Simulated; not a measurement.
**AlAs (F-43m): the gap up the ladder of methods**

What gap does each level of theory give for AlAs (F-43m), and in what time?

Method: density functionals, hybrids and G0W0, plane waves, PAW.

**What was measured.**

- Gap 3.018 eV: lowest direct gap at Gamma; earlier measurement quoted from literature, technique not stated; 300 K; bulk crystal (pure AlAs, literature value used as model input) (quoted in “Simultaneous Measurement of Mid-Infrared Refractive Indices in Thin-Film Heterostructures: Methodology and Results for GaAs/AlGaAs”, 2023, arxiv:2301.08293).

Report form: the programs' logs are mostly left out.

In doubt: masses and optical values from hybrid runs of this build are listed as unsure (steps 7, 8), which bears on the screening that GW takes from such a start.

## Step 1: The structure

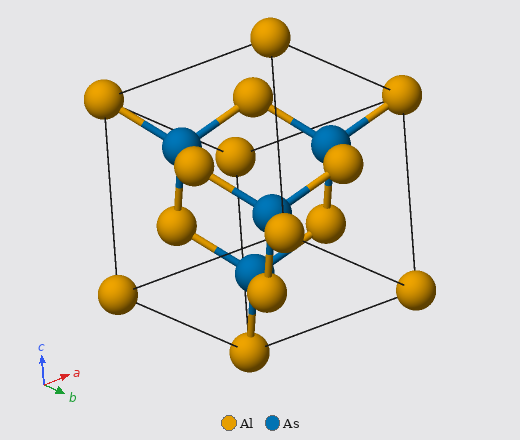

The starting structure, seen from a free direction (aluminium orange, arsenic blue). This picture shows the conventional cell, with its axes. Bonds to atoms that aren't drawn are left out. Some periodic images of atoms are drawn too.

As a file:

```cif
data_structure
_symmetry_space_group_name_H-M 'P 1'
_symmetry_Int_Tables_number 1
_cell_length_a 4.0028
_cell_length_b 4.0028
_cell_length_c 4.0028
_cell_angle_alpha 60.000
_cell_angle_beta 60.000
_cell_angle_gamma 60.000
_cell_volume 45.35
loop_
_atom_site_label
_atom_site_type_symbol
_atom_site_fract_x
_atom_site_fract_y
_atom_site_fract_z
_atom_site_occupancy
Al1 Al 0.00000 0.00000 0.00000 1
As2 As 0.25000 0.25000 0.25000 1
```

The cell and positions come from the Crystallography Open Database and are kept as given unless a step says otherwise.

The logs state that the PAW files were generated under PBE.

## Step 2: PBE on the 8×8×8 mesh

Levels along a band path and on the mesh show where this functional puts the band edges.

This step: DFT, PBE, plane waves, PAW; PAW set soft_1.

input.yaml

```yaml
crystal:
  lattice:
    - [0.0, 2.8304, 2.8304]
    - [2.8304, 0.0, 2.8304]
    - [2.8304, 2.8304, 0.0]
  atoms:
    - { symbol: Al, position: [0.0, 0.0, 0.0] }
    - { symbol: As, position: [0.25, 0.25, 0.25] }
kpoints:
  mp_grid: { grid: [8, 8, 8] }
  band_path:
    path:
      - [[0.0, 0.0, 0.0], [-0.5, -0.5, 0.0], [-0.375, -0.375, 0.25]]
      - [[-0.375, 0.0, 0.375], [0.0, 0.0, 0.0], [0.0, 0.0, 0.5], [-0.5, -0.25, 0.25], [-0.5, -0.5, 0.0]]
    npoints: 10
hamiltonian:
  xc: pbe
  pseudopotentials: { kind: paw, paw: { folder: soft_1 } }
scf:
  occupations: { method: fermi_dirac, width: 0.02 }
  n_extra_bands: 4
output:
  eigenvalues: true
  write_density: true
  write_potential: true
  elf: true
  volumetric_format: npy
```

Started as:

```bash
$ dft run input.yaml --threads 3 --pin off --max-ram 92160MiB --backend cuda --events-out ev --progress --plain --runs-dir out --devices 1 --max-vram 13GiB
```

Elapsed: 16 s, on 1 × NVIDIA H100 80GB HBM3 (shared by 6 runs) with 3 threads of AMD EPYC 7R13 (Zen 3), shared host; peak memory 0.9 GiB.

Numbers from this step:

- filled bands: 9
- gap: 1.445 eV
- valence top at: Γ
- conduction bottom at: X
- least direct gap: 2.056 eV

Over mesh and path the gap is 1.445 eV, from k = Γ to k = (-0.500, -0.500, 0.000). The least direct gap found is 2.056 eV, at k = Γ.

## Step 3: PBE+SOC on the 8×8×8 mesh

This run has two-component orbitals with spin-orbit coupling.

This step: DFT, PBE with spin-orbit coupling, plane waves, PAW; PAW set soft_1.

input.yaml

```yaml
crystal:
  lattice:
    - [0.0, 2.8304, 2.8304]
    - [2.8304, 0.0, 2.8304]
    - [2.8304, 2.8304, 0.0]
  atoms:
    - { symbol: Al, position: [0.0, 0.0, 0.0] }
    - { symbol: As, position: [0.25, 0.25, 0.25] }
kpoints:
  mp_grid: { grid: [8, 8, 8] }
  band_path:
    path:
      - [0.0, 0.0, 0.0]
      - [-0.5, -0.5, 0.0]
      - [-0.375, -0.375, 0.25]
      - [-0.375, 0.0, 0.375]
      - [0.0, 0.0, 0.5]
      - [-0.5, -0.25, 0.25]
    npoints: 1
hamiltonian:
  xc: pbe
  pseudopotentials: { kind: paw_fr, paw: { folder: soft_1 } }
scf:
  occupations: { method: fixed }
  n_extra_bands: 8
magnetization:
  noncollinear: true
  spin_orbit: true
output:
  eigenvalues: true
```

Wall time 6.7 s (1 × NVIDIA H100 80GB HBM3 (shared by 6 runs) with 3 threads); peak memory 0.97 GiB; 6.2 s of CPU time.

This step gave:

```yaml
gap: 1.348 eV
valence_top_at: Γ
conduction_bottom_at: X
least_direct_gap: 1.960 eV
```

Over mesh and listed points the gap is 1.348 eV, from k = Γ to k = (-0.500, -0.500, 0.000). The least direct gap found is 1.960 eV, at k = Γ. PBE+SOC against PBE: 1.348 − 1.445 = −0.097 eV, with the same mesh, set of files (read in its fully relativistic form for the spin-orbit run) and cutoff, and both edges at the same k points. The spin-orbit run sees mesh and listed points alone, so its gap is an upper bound: the coupling can move an edge off these points, the more so as this crystal has no centre of inversion, and the change over the zone, its sign included where it is small, is not known.

## Step 4: HSE06 on the 4×4×4 mesh

HSE06 mixes in a quarter of exact exchange at short range.

This step: DFT, HSE06, plane waves, PAW; PAW set soft_1.

input.yaml: that of step 3 with these lines changed.

```diff
@@ -9,3 +9,3 @@
 kpoints:
-  mp_grid: { grid: [8, 8, 8] }
+  mp_grid: { grid: [4, 4, 4] }
   band_path:
@@ -20,11 +20,12 @@
 hamiltonian:
-  xc: pbe
-  pseudopotentials: { kind: paw_fr, paw: { folder: soft_1 } }
+  xc: hse06
+  pseudopotentials: { kind: paw, paw: { folder: soft_1 } }
 scf:
   occupations: { method: fixed }
-  n_extra_bands: 8
-magnetization:
-  noncollinear: true
-  spin_orbit: true
+  n_extra_bands: 4
 output:
   eigenvalues: true
+  write_density: true
+  write_potential: true
+  elf: true
+  volumetric_format: npy
```

Wall time 13 s (1 × NVIDIA H100 80GB HBM3 (shared by 6 runs) with 3 threads); peak memory 1 GiB; 10 s of CPU time.

Numbers from this step:

- gap: 2.091 eV
- valence top at: Γ
- conduction bottom at: X
- least direct gap: 2.990 eV
- exact-exchange fraction: 0.25

Over mesh and listed points the gap is 2.091 eV, from k = Γ to k = (-0.500, -0.500, 0.000). The least direct gap found is 2.990 eV, at k = Γ. HSE06 against PBE: 2.091 − 1.445 = +0.646 eV. The runs also differ in mesh (8×8×8 and 4×4×4), so how much of this comes from the functional alone is not known.

## Step 5: HSE06+SOC on the 4×4×4 mesh

This step: DFT, HSE06 with spin-orbit coupling, plane waves, PAW; PAW set soft_1.

input.yaml: that of step 4 with these lines changed.

```diff
@@ -21,6 +21,9 @@
   xc: hse06
-  pseudopotentials: { kind: paw, paw: { folder: soft_1 } }
+  pseudopotentials: { kind: paw_fr, paw: { folder: soft_1 } }
 scf:
   occupations: { method: fixed }
-  n_extra_bands: 4
+  n_extra_bands: 8
+magnetization:
+  noncollinear: true
+  spin_orbit: true
 output:
```

Run time: 19 s. Hardware: 1 × NVIDIA H100 80GB HBM3 (shared by 6 runs) with 3 threads; peak memory 1.3 GiB.

Numbers from this step:

```
gap                     : 1.986 eV
valence top at          : Γ
conduction bottom at    : X
least direct gap        : 2.886 eV
exact-exchange fraction : 0.25
```

Over mesh and listed points the gap is 1.986 eV, from k = Γ to k = (-0.500, -0.500, 0.000). The least direct gap found is 2.886 eV, at k = Γ. HSE06+SOC against HSE06: 1.986 − 2.091 = −0.105 eV, with the same mesh, set of files (read in its fully relativistic form for the spin-orbit run) and cutoff, and both edges at the same k points. The spin-orbit run sees mesh and listed points alone, so its gap is an upper bound: the coupling can move an edge off these points, the more so as this crystal has no centre of inversion, and the change over the zone, its sign included where it is small, is not known.

## Step 6: G0W0@PBE, 8×8×8 mesh, 762 empty bands, screening to 380 eV, hard PAW files

G0W0 replaces the xc potential by a self-energy built once from the orbitals of the start. Levels are corrected in the window of bands that the input names, at points of the mesh.

This step: G0W0 on PBE, plane waves, PAW.

input.yaml

```yaml
crystal:
  lattice:
    - [0.0, 2.8304, 2.8304]
    - [2.8304, 0.0, 2.8304]
    - [2.8304, 2.8304, 0.0]
  atoms:
    - { symbol: Al, position: [0.0, 0.0, 0.0] }
    - { symbol: As, position: [0.25, 0.25, 0.25] }
kpoints:
  mp_grid: { grid: [8, 8, 8] }
hamiltonian:
  xc: pbe
  pseudopotentials: { kind: paw, source: dft }
scf:
  occupations: { method: fixed }
gw:
  n_empty_bands: 762
  ecut_chi: 380
  qp_bands: [v2, c2]
  qp_kpoints: band_edges
  screening: { model: contour_deformation }
```

Wall time 8.7 min (1 × NVIDIA H100 80GB HBM3 (shared by 6 runs) with 3 threads); peak memory 5.4 GiB; 16 min of CPU time.

Numbers from this step:

- bands summed: 775
- RPA ε∞ on this mesh (eigenvalues): 9.083, 9.083, 9.083
- plane waves in the screening matrix: 749
- G0W0 gap over the corrected points: 2.236 eV
- k of the valence top: 0, 0, 0
- k of the conduction bottom: 0, -0.5, -0.5
- starting gap on the mesh: 1.443 eV
- Z at the valence top: 0.7718
- Z at the conduction bottom: 0.7918
- least direct G0W0 gap over the corrected points: 2.990 eV

Over 15 of 29 irreducible mesh points the G0W0 gap is 2.236 eV, from k = Γ to k = (0.000, -0.500, -0.500). The PBE gap of this run on the mesh is 1.443 eV. The two states that bound the G0W0 gap lie that far apart at the start, so the correction of the gap is 2.236 − 1.443 = +0.793 eV.

## Step 7: G0W0@HSE06, 8×8×8 mesh, 407 empty bands, screening to 250 eV, hard PAW files

This step: G0W0 on HSE06, plane waves, PAW.

input.yaml: that of step 6 with these lines changed.

```diff
@@ -11,3 +11,3 @@
 hamiltonian:
-  xc: pbe
+  xc: hse06
   pseudopotentials: { kind: paw, source: dft }
@@ -16,4 +16,4 @@
 gw:
-  n_empty_bands: 762
-  ecut_chi: 380
+  n_empty_bands: 407
+  ecut_chi: 250
   qp_bands: [v2, c2]
```

Elapsed: 6.2 min, on 1 × NVIDIA H100 80GB HBM3 (shared by 6 runs) with 3 threads; peak memory 7.9 GiB.

Numbers from this step:

| Item | Value |
| --- | --- |
| bands summed | 420 |
| RPA ε∞ on this mesh (eigenvalues) | 7.025, 7.025, 7.025 |
| plane waves in the screening matrix | 411 |
| G0W0 gap over the corrected points | 2.497 eV |
| k of the valence top | 0, 0, 0 |
| k of the conduction bottom | 0, -0.5, -0.5 |
| starting gap on the mesh | 2.075 eV |
| Z at the valence top | 0.7953 |
| Z at the conduction bottom | 0.8131 |
| least direct G0W0 gap over the corrected points | 3.396 eV |

Over 14 of 29 irreducible mesh points the G0W0 gap is 2.497 eV, from k = Γ to k = (0.000, -0.500, -0.500). The HSE06 gap of this run on the mesh is 2.075 eV. The two states that bound the G0W0 gap lie that far apart at the start, so the correction of the gap is 2.497 − 2.075 = +0.422 eV. G0W0@HSE06 against G0W0@PBE with 420 bands (a further run, in the table below): 2.497 − 2.206 = +0.291 eV, with the same mesh, files and cutoffs, and both edges at the same k points.

## Step 8: G0W0@PBE0, 8×8×8 mesh, 407 empty bands, screening to 250 eV, hard PAW files

This step: G0W0 on PBE0, plane waves, PAW.

input.yaml: that of step 7 with these lines changed.

```diff
@@ -11,3 +11,3 @@
 hamiltonian:
-  xc: hse06
+  xc: pbe0
   pseudopotentials: { kind: paw, source: dft }
```

Wall time 4.1 min (1 × NVIDIA H100 80GB HBM3 (shared by 6 runs) with 3 threads); peak memory 7.7 GiB.

Numbers from this step:

```yaml
bands_summed: 420
rpa_eps_infinity_on_this_mesh_eigenvalues: 6.260, 6.260, 6.260
plane_waves_in_the_screening_matrix: 411
g0w0_gap_over_the_corrected_points: 2.669 eV
k_of_the_valence_top: 0, 0, 0
k_of_the_conduction_bottom: 0, -0.5, -0.5
starting_gap_on_the_mesh: 2.724 eV
z_at_the_valence_top: 0.8081
z_at_the_conduction_bottom: 0.8248
least_direct_g0w0_gap_over_the_corrected_points: 3.573 eV
```

Over 14 of 29 irreducible mesh points the G0W0 gap is 2.669 eV, from k = Γ to k = (0.000, -0.500, -0.500). The PBE0 gap of this run on the mesh is 2.724 eV. The two states that bound the G0W0 gap lie that far apart at the start, so the correction of the gap is 2.669 − 2.724 = −0.055 eV. G0W0@PBE0 against G0W0@HSE06 with 420 bands: 2.669 − 2.497 = +0.172 eV, with the same mesh, files and cutoffs, and both edges at the same k points.

## Step 9: G0W0@LDA, 8×8×8 mesh, 407 empty bands, screening to 250 eV, hard PAW files

This step: G0W0 on LDA, plane waves, PAW.

input.yaml: that of step 8 with these lines changed.

```diff
@@ -11,3 +11,3 @@
 hamiltonian:
-  xc: pbe0
+  xc: lda
   pseudopotentials: { kind: paw, source: dft }
```

Wall time 2.7 min (1 × NVIDIA H100 80GB HBM3 (shared by 6 runs) with 3 threads); peak memory 2.6 GiB; 4.8 min of CPU time.

Numbers from this step:

| Quantity | Value |
| --- | --- |
| bands summed | 420 |
| RPA ε∞ on this mesh (eigenvalues) | 9.629, 9.629, 9.629 |
| plane waves in the screening matrix | 411 |
| G0W0 gap over the corrected points | 2.139 eV |
| k of the valence top | 0, 0, 0 |
| k of the conduction bottom | 0, -0.5, -0.5 |
| starting gap on the mesh | 1.349 eV |
| Z at the valence top | 0.7700 |
| Z at the conduction bottom | 0.7900 |
| least direct G0W0 gap over the corrected points | 2.885 eV |

Over 16 of 29 irreducible mesh points the G0W0 gap is 2.139 eV, from k = Γ to k = (0.000, -0.500, -0.500). The LDA gap of this run on the mesh is 1.349 eV. The two states that bound the G0W0 gap lie that far apart at the start, so the correction of the gap is 2.139 − 1.349 = +0.790 eV. G0W0@LDA against G0W0@PBE0 with 420 bands: 2.139 − 2.669 = −0.530 eV, with the same mesh, files and cutoffs, and both edges at the same k points.

(Part 1 of 2 ends here.)

[Paths, hosts, dates, memory and timing lines, banners, echoed tables and standing remarks are left out of the program output.]

[Logs are printed without paths, hosts, clocks, repeated set-up lines and the standing remarks that a program may print on its own settings, such as how far it seeks lower states.]

[Runs of the session that timed out or met a known fault of the program may be left out.]

[Cells called generated may have been cut or substituted from an entry of the Crystallography Open Database or the Materials Project.]

[Hosts, paths, dates, database ids (printed as entryN), source tags and the programs' standing remarks are cut or masked in the printed files.]

[Where an RPA ε∞ is given, it is that of the G0W0 mesh and is not shown converged in it. Names of k-points follow the symmetry that the program found, which can be lower than the space group named. Band edges on a path are those of the sampled points; other points can move an edge, and change direct to indirect where valleys lie close.]

[Hybrid gaps are those of their k-mesh and are not shown converged in it.]
